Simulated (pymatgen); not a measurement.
# SrMnPF: X-ray and neutron lines compared

SrMnPF (space group P4/nmm, No. 129), with a = 4.177 Å and c = 9.122 Å (computed by DFT). Both patterns were computed from this one structure by kinematic theory, for Mo Kα₁ radiation (0.7093 Å) and neutrons of 1.225 Å (nuclear scattering alone). The axis Q = 4π sin θ/λ doesn’t depend on the wavelength, so lines of the same planes stand at the same place.

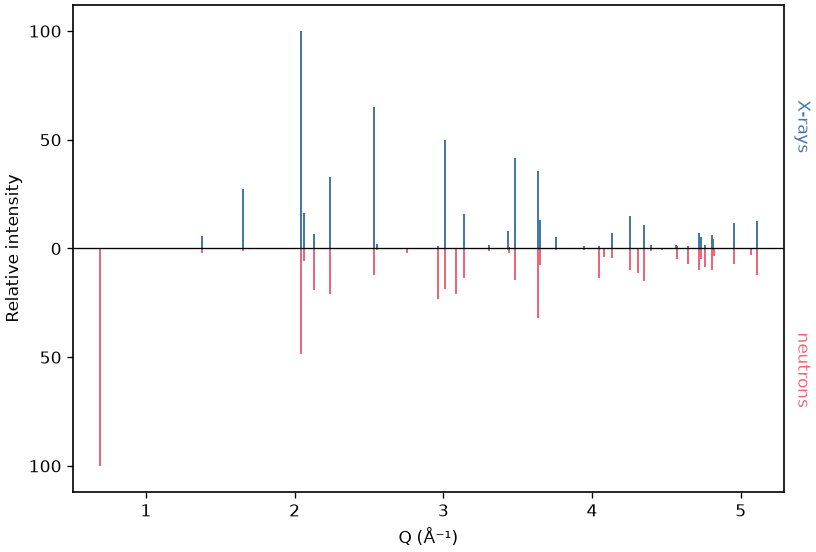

In the range that both cover, (102) (d = 3.081 Å) is the strongest line with X-rays and (001) (d = 9.122 Å) with neutrons. (112) goes from 65 % with X-rays to 12 % with neutrons. X-rays scatter from electrons, so Sr with 38 of them outweighs F with 9, and the atoms' scattering falls off towards high Q. Neutrons scatter from nuclei, without such a fall-off, and with scattering lengths that have nothing to do with the number of electrons: 7.0 fm for Sr, −3.7 fm for Mn, 5.1 fm for P and 5.7 fm for F. The negative sign of Mn means a phase opposite to that of the other nuclei. The X-ray pattern was computed with B factors of 1.0 to 1.7 Å², the neutron pattern with the atoms at rest. Both patterns are scaled to their strongest line in the range shown; lines under about 0.5 % are missing. The run says nothing on whether this crystal structure is the stable one.

Wall times of the underlying runs (pymatgen, SrMnPF), all on 1 thread of Arm Neoverse V1, shared host:

| run | wall time |
| --- | --- |
| X-ray powder pattern | 1.5 s |
| neutron powder pattern | 1.5 s |
